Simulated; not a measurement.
# P_O (0) in a 80-atom cell of Al2O3 (R-3c), part 2 of 2

Wanted: the geometry of P_O at charge 0 in Al2O3 (R-3c), and the states that it brings. We take a cell of 80 host atoms with 1 O taken out and 1 P put in.

Plane-wave PAW DFT, PBEsol; relaxation and single points of a defect supercell.

So far: The starting structure; Geometry, PBEsol.

### 3. Single point on the relaxed structure

Level of this step: plane-wave PAW DFT, PBEsol; single point of a neutral defect supercell on the structure relaxed with PBEsol.

This run also reports how far each state near the gap is spread, and the spin density at the nuclei.

Input file q0_M1.point/input.yaml:

```yaml
crystal:
  checkpoint: "../q0_M1.relax.run"
  host: checkpoint
basis:
  ecutwfc: 420
  xc_grid: 2
hamiltonian:
  xc: pbesol
kpoints:
  mp_grid: { grid: [1, 1, 1], shift: [0.25, 0.25, 0.25] }
magnetization:
  spin_polarized: true
  initial_magnetization: 1
  spin_locking: { lock_magnetization: hard }
scf:
  occupations: { method: fixed }
  max_iter: 100
output:
  forces: true
  eigenvalues: true
  charged_corrections:
    epsilon: [3.3, 3.3, 3.26]
    static_epsilon: [9.72, 9.72, 11.81]
    defect_position: [0.625, 0.278073, 0.471927]
  eigenstates: { localisation: true }
  populations: true
  efg: {}
  band_densities: [{ bands: [v1, v1] }, { bands: [c1, c1] }]
  write_density: true
  write_potential: true
  volumetric_format: npy
  elf: true
checkpoint:
  read: "../q0_M1.relax.run"
  write: "../q0_M1.point.run"
  compress: false
  write_wavefunctions: false
  write_every: 100000
```

Started as:

```console
> dft run input.yaml --threads 2 --pin off --max-ram 3768MiB --backend cpu --events-out ev --progress --plain --runs-dir out
```

Numbers of over 12 decimals in the logs are rounded to 6 here.

What it wrote:

```text
[...]
crystal.checkpoint: the structure is that of <dir>, a `relax` run, at its step 5: its result, under pbesol at a charge of 0 e; 80 atoms read, 0 with a starting moment; crystal.structure_sha256 for this input is
[...]
Crystal: 80 atoms, lattice volume = 684.980 Å³
Basis set: ecut = 420 eV, 13367 PW (Γ), exchange–correlation on 144×144×144 points (8 copies of the dense FFT grid, shifted against one another)
Bands: 272, of which v1, the nominal top of the filled ones, is band 192 counted from 1 (191 counted from 0)
Symmetry: 1 space group operations
[...]
k-points: 1
[...]
Stability of the state it starts from, as read at its close in the collinear treatment: not read negative (Ritz values of 1 − χ₀K, real part plus size of imaginary part, from 1.1 to 1.5, by its mixing steps under no symmetry); [...]
Starting moments: Σ|m| = 1 μB on 80 of 80 sites; this step starts from the density that it was given
[...]
SCF iter   1: F=—  HF=-44001.548770 eV  |F-HF|=—  |Δ(HF+E_count)|=         —  Δρ=1.21e-6 (↑1.21e-6 ↓1.20e-6)  dr2=2.55e-8  dr2_m=3.63e-10  M=1.000 μB ∫|m|=1.078 μB  β_m=0.30  ethr=2.09e-11  ⟨swp⟩=4.0  Hψ=1286  notcnv=0
[...]
SCF iter   2: F=-44001.548770 eV  HF=-44001.548770 eV  |F-HF|=9.82e-10  |Δ(HF+E_count)|=   3.50e-9  Δρ=6.41e-7 (↑6.26e-7 ↓6.41e-7)  dr2=6.98e-9  dr2_m=2.33e-10  M=1.000 μB ∫|m|=1.078 μB  ethr=6.66e-12  ⟨swp⟩=6.5  Hψ=2344  notcnv=0
SCF 1 converged in 2 iterations: F = -44001.548770 eV  dr2 = 6.98e-9
[...]
SCF converged after 2 iterations
[...]
Magnetization: 1.0000 μB (192.0000 up, 191.0000 down)
Absolute magnetization: 1.0815 μB (∫|ρ↑−ρ↓|, with the PAW one-centre terms)
[...]
Per-site moments (μB) at R_I (Å): [(5.2570090019097075e-5, 0.756558), (-0.000852241, 0.736148), (-8.414956636615355e-6, 0.765353), [... 77 left out ...]
Free energy (F): -44001.548770 eV
[...]
Internal energy: -44001.548770 eV  (E = F + TS)
E sigma→0 (E₀):  -44001.548770 eV
Fermi energy:    9.915222 (↑ 9.915222, ↓ 9.805684) eV
[...]
--- Forces (eV/Å), atoms counted from 1 ---
  atom   1  Al     0.00127702    -0.00047190    -0.00598377
  atom   2  Al     0.00232441     0.00454550     0.01058832
  [... 13 atoms left out ...]
  atom  16  O     -0.00419029    -0.00688851    -0.00316763
  [... 24 atoms left out ...]
  atom  41  Al     0.00089550     0.00474777    -0.01484251
  [... 3 atoms left out ...]
  atom  45  O      0.00032741    -0.00511562    -0.00161102
  [... 3 atoms left out ...]
  atom  49  P     -0.00727188     0.01069290     0.00173726
  [... 3 atoms left out ...]
  atom  53  Al     0.00480157    -0.00030241    -0.00009464
  atom  54  Al     0.00072834    -0.00198497    -0.00159663
  [... 2 atoms left out ...]
  atom  57  O      0.00083533    -0.00569995     0.00082744
  atom  58  O      0.00034553     0.00350792    -0.00141315
  [... 21 atoms left out ...]
  atom  80  O      0.00751671     0.00213024     0.00304377
  max |Σ_I F_I| component: 3.67e-6 eV/Å
--- PAW observables at the nuclei: V_zz in 10²¹ V/m², potentials from the cell's mean, atoms counted from 1 ---
  [... 2 lines on atoms farther from the defect left out ...]
  atom   2  Al V_zz =    -4.732578   η = 0.3040   by run symmetry: allowed
            electrostatic potential = -1232.716024 V   contact ρ = 10038.811295 e/Å³   contact ρ_s (e/Å³): all electrons -0.111995, valence -0.112190
  [... 26 lines on atoms farther from the defect left out ...]
  atom  16  O  V_zz =    +3.487088   η = 0.5843   by run symmetry: allowed
[...]
atom  41  Al V_zz =    -4.731366   η = 0.3013   by run symmetry: allowed
[...]
atom  45  O  V_zz =    -3.195889   η = 0.6030   by run symmetry: allowed
[...]
atom  49  P  V_zz =   +19.284032   η = 0.0402   by run symmetry: allowed
[...]
atom  53  Al V_zz =    -3.015232   η = 0.2749   by run symmetry: allowed
[...]
atom  54  Al V_zz =    -3.003219   η = 0.2791   by run symmetry: allowed
[...]
atom  57  O  V_zz =    -3.196992   η = 0.6037   by run symmetry: allowed
[...]
atom  58  O  V_zz =    -3.429250   η = 0.7839   by run symmetry: allowed
[...]
atom  80  O  V_zz =    +3.486375   η = 0.5826   by run symmetry: allowed
[...]
--- Band table (eV) ---
[...]
--- Löwdin populations: 80 sites ---
  site symbol       q [e]    m [muB]
     0     Al      1.7285    -0.0003
     1     Al      1.8962    -0.0019
  [... 13 atoms left out ...]
    15      O      6.7860     0.0027
  [... 24 atoms left out ...]
    40     Al      1.8963    -0.0018
  [... 3 atoms left out ...]
    44      O      6.7611     0.0540
  [... 3 atoms left out ...]
    48      P      5.1953     0.6859
  [... 3 atoms left out ...]
    52     Al      1.8403     0.0270
    53     Al      1.8401     0.0272
  [... 2 atoms left out ...]
    56      O      6.7611     0.0541
    57      O      6.7831     0.0104
  [... 21 atoms left out ...]
    79      O      6.7861     0.0026
  spilling = 0.008245 (of n_electrons = 383.000000)
--- Band densities, each state counted as filled ---
  window                                       electrons  max residual (eV)  cut levels
  bands: [v1, v1]                    1.000000 + 1.000000             1.8e-5           0
  bands: [c1, c1]                    1.000000 + 1.000000             7.0e-5           0
```

The job ended after 52 s (2 threads of Arm Neoverse V2, shared host; peak memory 2 GiB).

From eigenstates.tsv, first k-point; energies on the run's zero. The participation number counts the atoms that a state is spread over, of 80; bands count from 0.

```
spin  band  energy (eV)  occupation  participation  largest share on  share
down   185        7.451        1.00           37.8               O47   0.05
down   186        7.535        1.00           27.5               O58   0.08
down   187        7.573        1.00           41.2               O18   0.04
down   188        7.618        1.00           39.5               O16   0.06
down   189        9.341        1.00            5.6               P49   0.39
down   190        9.806        1.00            5.0               P49   0.42
down   191       10.847        0.00            3.5               P49   0.52
down   192       14.158        0.00           78.3               O38   0.02
down   193       15.579        0.00           77.3               O38   0.02
down   194       16.117        0.00           18.3               P49   0.15
down   195       16.294        0.00           23.9               P49   0.14
  up   186        7.523        1.00           27.0               O18   0.08
  up   187        7.566        1.00           41.2               O40   0.04
  up   188        7.609        1.00           39.3               O16   0.07
  up   189        9.173        1.00            5.8               P49   0.38
  up   190        9.602        1.00            5.2               P49   0.41
  up   191        9.915        1.00            3.6               P49   0.51
  up   192       14.147        0.00           78.3               O38   0.02
  up   193       15.561        0.00           77.1               O38   0.02
  up   194       15.983        0.00           15.8               P49   0.17
  up   195       16.195        0.00           21.4               P49   0.15
  up   196       16.356        0.00           38.1               P49   0.10
```

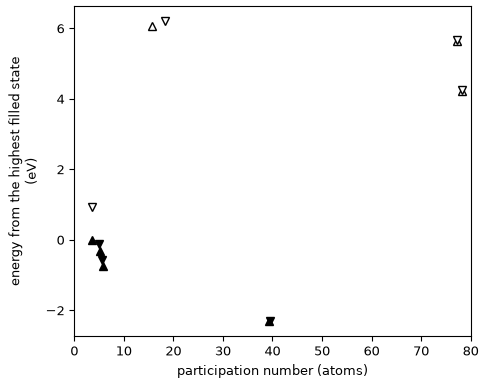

States next to the filling edge at the first k-point: energy against spread. Filled marks are occupied, open marks empty; triangles up and down are the spins.

Under PBEsol at one point at (¼, ¼, ¼), the highest filled state is spin up, spread over 4 of 80 atoms, and the lowest empty one, 0.93 eV above it, is spin down, spread over 4 of 80 atoms.

Löwdin populations of the atoms near the centre, and their excess over far atoms of the same element, which can also hold differences between inequivalent host sites (the log counts sites from 0):

```
atom  distance from the centre (Å)  electrons  excess
 P49                          0.18      5.195       -
Al54                          2.10      1.840   0.109
Al53                          2.10      1.840   0.109
Al41                          2.19      1.896   0.165
 Al2                          2.20      1.896   0.165
 O80                          2.62      6.786   0.005
 O16                          2.62      6.786   0.005
 O57                          2.71      6.761  -0.020
```

The largest moments in the atoms' spheres: P49 0.28, O57 0.05, O45 0.05, O47 0.02, O65 0.02, O46 0.01 μB.

Isotropic hyperfine couplings from the contact spin densities (Fermi contact term with core polarisation, no dipolar part), the largest:

```
atom  isotope  distance from the centre (Å)  contact spin density (e/Å³)  A (MHz)
 P49      31P                          0.18                        0.349     93.7
Al54     27Al                          2.10                        0.340     58.8
Al53     27Al                          2.10                        0.337     58.2
 O57      17O                          2.71                        0.443    -39.8
 O45      17O                          2.71                        0.443    -39.8
 Al2     27Al                          2.20                       -0.112    -19.3
Al41     27Al                          2.19                       -0.112    -19.3
Al61     27Al                          4.68                       0.0858     14.8
Al12     27Al                          4.68                       0.0857     14.8
 O47      17O                          2.84                       0.0980     -8.8
```

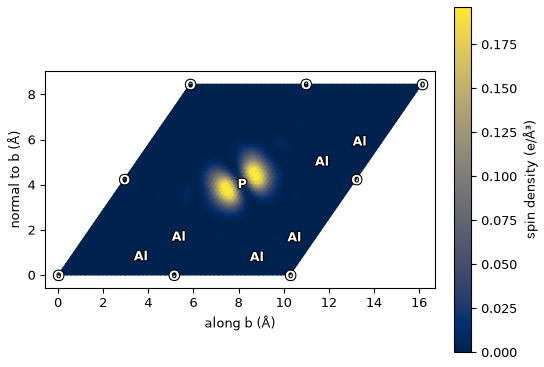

Spin density in the bc plane at fractional x = 0.625, through the centre, with atoms of Al and P and O within 0.45 Å of it.

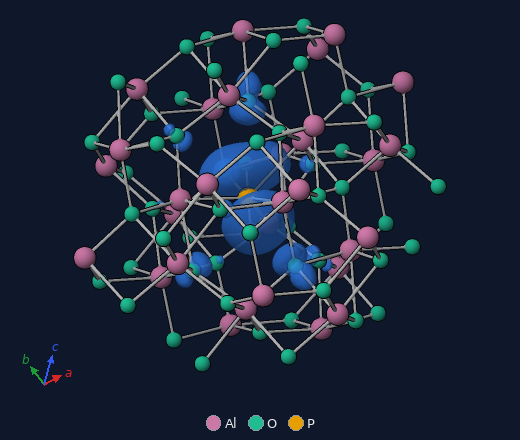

Surface of spin density = 0.022 e/Å³, which holds about 70 % of the integral of its size. Atoms within 5.5 Å of the centre are drawn.

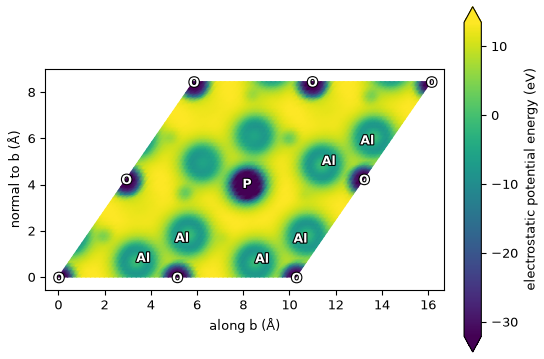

Electrostatic potential energy in the bc plane at fractional x = 0.625, through the centre, with atoms of Al and P and O within 0.45 Å of it. With pseudopotentials it is smooth inside the atoms' cores, unlike the true potential.

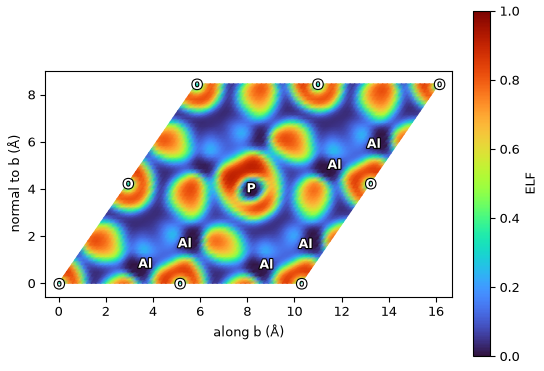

ELF in the bc plane at fractional x = 0.625, through the centre, with atoms of Al and P and O within 0.45 Å of it. It is the smooth field of the valence electrons, not physical close to the nuclei.

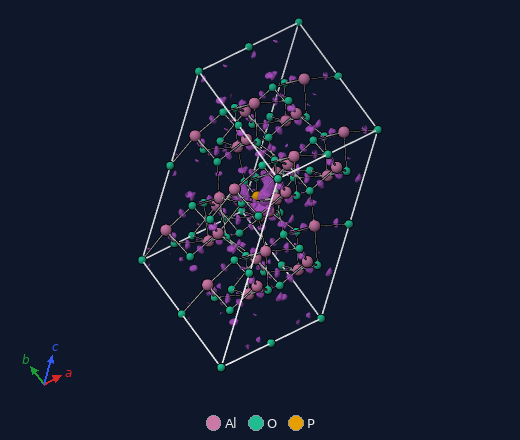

Surface of ELF = 0.85. Bonds to atoms that aren't drawn are left out.

### 4. Summary of results

* charge: 0
* total moment: 1.00 μB, locked in the input
* energy gained in the first finished relaxation of this state as set up: 8.58 eV, from the randomly displaced start
* largest displacement from the ideal sites: 0.33 Å
* neighbours of P49: Al 2.11, Al 2.11, Al 2.23, Al 2.24, O 2.73, O 2.73, O 2.76, O 2.76, O 2.77, O 2.78, O 2.78, O 2.78 Å
* move of P49 off its site: 0.18 Å
* highest filled state at the first k-point: spin up, spread over 4 of 80 atoms
* lowest empty state at the first k-point: 0.93 eV above it, spin down, spread over 4 of 80 atoms
* largest contact hyperfine coupling: 94 MHz (31P, P49)

What this shows: At charge 0 the cell relaxes by 8.58 eV from its start (a figure that depends in part on that start) in its first finished relaxation; after the last one (PBEsol) atoms stand up to 0.33 Å from the ideal sites; at the first k-point the highest filled state is spread over 4 of 80 atoms and the lowest empty one lies 0.93 eV above it. place-levels (PBEsol) holds charge 0 at 1 μB, and puts (0/−1) at 3.29 eV above the valence top, with a gap of 6.03 eV. The energy fell by 8.579 eV from the randomly displaced start; against the sites as typed, Al2 ends farthest off, by 0.33 Å, once the mean shift is taken out. Limits: one k-point off the zone centre stands for the whole zone; PBEsol makes the gap too small and tends to spread out bound carriers.

[Logs are printed without paths, hosts, clocks, repeated set-up lines and the standing remarks that a program may print on its own settings, such as how far it seeks lower states.]

[Hosts, paths, dates, database ids (printed as entryN), source tags and the programs' standing remarks are cut or masked in the printed files.]

[A defect's name tells the site on which it was built; relaxed atoms can leave that site.]

[For some hosts the program warned that the k-mesh of the response run may be too coarse for force constants and the static dielectric constant; such warnings are not shown here.]
